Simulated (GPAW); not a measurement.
# Near-edge structure at the Se K edge of MgSe (Fm-3m), part 3 of 3

Aim: the near-edge shape at the Se K edge of MgSe (Fm-3m), and what the core hole does to it.

GPAW 26.7.0; X-ray absorption from dipole matrix elements to empty bands, plane-wave PAW revPBE.

So far. Step 3 (Spectrum without a core hole, Se atom 1): Main maxima below 30 eV (height): 7.2 eV (1.78), 17.2 eV (1.37), 22.8 eV (0.82) and 29.6 eV (0.96). A K edge sees empty p states on the absorber. Step 5 (Spectrum with FCH, Se atom 1): Main maxima below 28 eV (height): 6.6 eV (1.79) and 15.8 eV (1.17). 

The database entry behind the starting cell differs from later determinations by our own check (0.1 to 0.3 % short, probably kX units), so it need not match the best structure at ambient conditions.

### 9. Spectrum with FCH, Se atom 1

This attempt departs from the first core-hole run: cutoff (eV) to 200.

The input, xas.py:

```python
import numpy as np
from ase import Atoms
from ase.parallel import parprint, paropen
from gpaw import GPAW, PW, FermiDirac, Mixer, MixerDif, setup_paths
from gpaw.test import gen
setup_paths.insert(0, '.')
gen('Se', name='fch1s', xcname='revPBE', corehole=(1, 0, 1), write_xml=True)
from gpaw.mpi import world
world.barrier()

atoms = Atoms('Se4Mg4',
    cell=[[0, -5.451, 0],
     [-5.451, 0, 0],
     [0, 0, -5.451]],
    scaled_positions=[[0.5, 0.5, 0.5],
     [0, 0.5, 0],
     [0.5, 0, 0],
     [0, 0, 0.5],
     [0, 0, 0],
     [0.5, 0, 0.5],
     [0, 0.5, 0.5],
     [0.5, 0.5, 0]],
    pbc=True)
atoms.calc = calc = GPAW(legacy_gpaw=True, mode=PW(200, force_complex_dtype=True), xc='revPBE', setups={0: 'fch1s'},
    kpts={'size': (4, 4, 4), 'gamma': True}, occupations=FermiDirac(0.02),
    charge=0, mixer=Mixer(0.1, 5, 50), maxiter=150,
    convergence={'density': 0.0001, 'eigenstates': 1e-6}, txt='scf.txt')
energy = atoms.get_potential_energy() + calc.get_reference_energy()
ef = calc.get_fermi_level()
out = dict(energy=energy, fermi=ef, forces=atoms.get_forces().tolist())
parprint(f'all-electron energy {energy:.4f} eV, Fermi level {ef:.4f} eV')
ev = np.array([[calc.get_eigenvalues(k, s) for k in range(len(calc.get_ibz_k_points()))] for s in range(calc.get_number_of_spins())])
out['homo'], out['lumo'], out['counts'] = ev[ev < ef].max(), ev[ev > ef].min(), sorted(set((ev < ef).sum((0, 2)).tolist()))
out['filled'] = (ev[:, 0] < ef).sum(1).tolist()

from ase.units import Ha
from gpaw.xas import dipole_matrix_elements
nb = int(calc.get_number_of_electrons() / 2) + 99
top, nb = nb, nb + 8 + nb // 12
nscf = calc.fixed_density(kpts={'size': (3, 3, 3), 'gamma': True}, nbands=nb,
    convergence={'bands': top, 'eigenstates': 5e-3}, maxiter=60, txt='nscf.txt')
cell = atoms.cell.array
ops = [cell.T @ U.T @ np.linalg.inv(cell.T) for U in nscf.wfs.kd.symmetry.op_scc]
filled = [32]  # bands filled in the ground state, by spin
E = np.arange(-6, 34, 0.1)
fwhm = np.interp(E, [4, 25], [2.33, 3.5])
Y, X, zero, highest = 0, 0, 1e9, 1e9
for spin in range(nscf.get_number_of_spins()):
    wfs = nscf.wfs
    mine = wfs.bd.get_slice()  # this rank's bands
    A = dipole_matrix_elements(wfs.setups[0])
    eps = np.zeros((wfs.kd.nibzkpts, nb))
    d = np.zeros((3, A.shape[1], wfs.kd.nibzkpts, nb), complex)
    for kpt in wfs.kpt_u:
        if kpt.s == spin and 0 in kpt.P_ani:
            eps[kpt.k, mine] = kpt.eps_n * Ha
            d[:, :, kpt.k, mine] = (kpt.weight * wfs.nspins / 2) ** 0.5 * np.inner(A, kpt.P_ani[0])
    world.sum(eps)
    world.sum(d)
    T = np.einsum('amkn,bmkn->abkn', d, d.conj()).real
    T = sum(np.einsum('ai,ijkn,bj->abkn', R, T, R) for R in ops) / len(ops)
    empty = np.ones_like(eps, bool) & (np.arange(nb) >= filled[spin])
    zero, highest = min(zero, eps[empty].min()), min(highest, eps[:, top - 1].min())
    lines = [(eps, T, empty)] if spin == 0 else lines + [(eps, T, empty)]
for eps, T, empty in lines:
    f = np.einsum('aakn->akn', T).reshape(3, -1)
    x = eps.ravel() - zero
    w = np.interp(x, E, fwhm) / 2.35482
    g = np.exp(-0.5 * ((E[:, None] - x) / w) ** 2) / (w * (2 * np.pi) ** 0.5)
    Y = Y + (f * empty.ravel()) @ g.T
    X = X + (f * ~empty.ravel()) @ g.T
out.update(E=E.round(2).tolist(), xas=Y.tolist(), xes=X.tolist(), zero=zero, valid=highest - zero, nk=len(eps), nb=nb)
for i in range(0, len(E), 10):
    parprint(f'{E[i]:7.2f}', *(f'{v:10.3e}' for v in Y[:, i]))
import json
with paropen('out.json', 'w') as f:
    json.dump(out, f)
```

Command:

```bash
$ OMP_NUM_THREADS=1 mpirun -n 4 gpaw python xas.py
```

Numbers of over 12 decimals in the logs are rounded to 6 here.

The program printed:

```text
Input parameters:
  convergence: {density: 0.0001,
                eigenstates: 1e-06}
  kpts: {gamma: True,
         size: (4, 4, 4)}
  maxiter: 150
  mixer: {backend: pulay,
          beta: 0.1,
          method: separate,
          nmaxold: 5,
          weight: 50}
  mode: {ecut: 200.0,
         force_complex_dtype: True,
         name: pw}
  occupations: {fixmagmom: False,
                name: fermi-dirac,
[...]
*p    :     0.357711
*d    :     0.000000
--------------------------------

Diagonalizing with gridspacing h=0.050

state   all-electron     PAW
-------------------------------
4s:      -1.097571    -1.098211
4p:      -0.642289    -0.642865
*d:                   -0.134155
*f:                   -0.020051
-------------------------------
all-electron energy -273578.6479 eV, Fermi level 5.8556 eV
[...]
32.00  8.400e-08  8.400e-08  8.400e-08
  33.00  8.473e-08  8.473e-08  8.473e-08
[key lines of the parts left out:]
Converged after 12 iterations.
Dipole moment: (-0.000000, -0.000000, -0.000000) |e|*Ang
Free energy:    -42.916131
Fermi level: 5.85564
```

Wall time 7.8 s (4 MPI ranks of Intel Xeon Platinum 8488C (Sapphire Rapids), shared host); peak memory 0.19 GiB; 30 s of CPU time.

The run finished. A setting was moved off its sound value on purpose, so it serves as a test and not as the result.

The fault put into the input: the cutoff is far too low.

This run also has another mesh (3×3×3 against 4×4×4), so the 12 % r.m.s. difference can't be laid on the changed setting alone. The highest intensity below 24 eV goes from 6.6 eV (1.79) to 6.8 eV (1.96).

```csv
E (eV),first run,this run
-2.0,0.00,0.00
-0.5,0.03,0.03
1.0,0.27,0.27
2.5,0.75,0.75
4.0,1.15,1.21
5.5,1.61,1.49
7.0,1.77,1.94
8.5,1.31,1.22
10.0,0.89,0.88
11.5,0.68,0.79
13.0,0.68,0.65
14.5,0.98,0.78
16.0,1.16,1.33
17.5,1.01,1.18
19.0,0.86,0.66
20.5,0.73,0.62
22.0,0.74,0.80
23.5,0.72,0.91
25.0,0.75,0.76
26.5,0.82,0.65
28.0,0.86,0.81
```

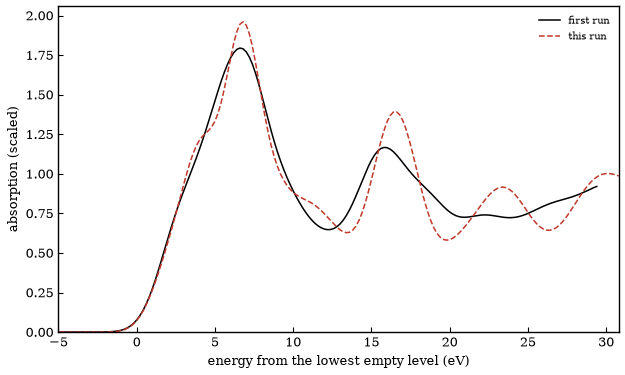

This run beside the first core-hole run.

### 10. What the core hole does

Both curves are counted from their own zero, so only the shift of weight within the empty states shows.

```csv
E (eV),no hole,FCH
-2.0,0.00,0.00
-1.0,0.01,0.01
0.0,0.04,0.08
1.0,0.17,0.27
2.0,0.45,0.59
3.0,0.77,0.89
4.0,0.98,1.15
5.0,1.09,1.46
6.0,1.42,1.73
7.0,1.78,1.77
8.0,1.60,1.49
9.0,1.31,1.14
10.0,1.22,0.89
11.0,1.08,0.73
12.0,0.87,0.65
13.0,0.71,0.68
14.0,0.63,0.86
15.0,0.77,1.09
16.0,1.13,1.16
17.0,1.37,1.07
18.0,1.23,0.96
19.0,0.91,0.86
20.0,0.71,0.76
21.0,0.71,0.73
22.0,0.79,0.74
23.0,0.82,0.73
24.0,0.74,0.72
25.0,0.63,0.75
26.0,0.60,0.80
27.0,0.68,0.83
28.0,0.83,0.86
29.0,0.94,0.90
```

With each curve scaled to its own mean, the area from −2 to 6 eV with the hole is 5.3 against 4.2, and the centre of weight from −1 to 20 eV moves by -0.5 eV: the hole pulls the absorber's empty states down.

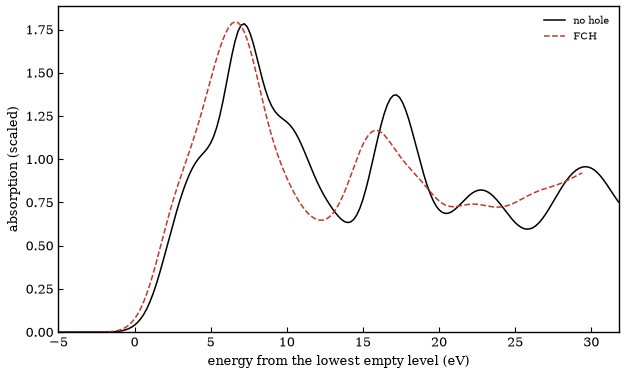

The Se K edge with and without the core hole, each from its own zero; the highest intensity below 24 eV lies at 6.6 eV with the hole.

### 11. Summary of results

- absorber and edge: Se K, atom 1 of the ground-state input (counted from 1)
- surroundings: 6 Mg at 2.73 Å (octahedral, site symmetry m-3m)
- highest intensity below 24 eV: 6.6 eV above the zero, height 1.79

What this shows: The Se K edge of atom 1, with 6 Mg at 2.73 Å (octahedral, site symmetry m-3m), has its highest intensity of the first 24 eV at 6.6 eV above the zero, 1.8 times the mean level of the first 20 eV (Gaussian full width 2.33 eV up to 4 eV, rising linearly to 3.5 eV at 25 eV). With each curve scaled to its own mean, the area from −2 to 6 eV with the hole is 5.3 against 4.2, and the centre of weight from −1 to 20 eV moves by -0.5 eV: the hole pulls the absorber's empty states down. A cell with holes 3.9 Å apart changes the curve by 12 % r.m.s. (12 % after the best shift). The script folds with a Gaussian, whereas the core hole's own line is a Lorentzian, so the onset is too steep and the first peak too high. The holes are only 5.5 Å apart, so the shape is probably not converged with cell size; no larger cell was run here. The structure is a published determination, not relaxed.

[Banner, clock and machine lines of the logs are left out without a mark of their own.]

[Logs are printed without paths, hosts, clocks, repeated set-up lines and the standing remarks that a program may print on its own settings, such as how far it seeks lower states.]

[Hosts, paths, dates, database ids (printed as entryN), source tags and the programs' standing remarks are cut or masked in the printed files.]

[Lists of maxima count a maximum above −3 eV only where it reaches 4 % of the highest in the window and stands out from its surroundings by 2 % of it (1.5 % where it reaches 55 %); shoulders and weaker maxima are passed over, and of the rest the first, up to two pre-edge ones and the few strongest are named.]
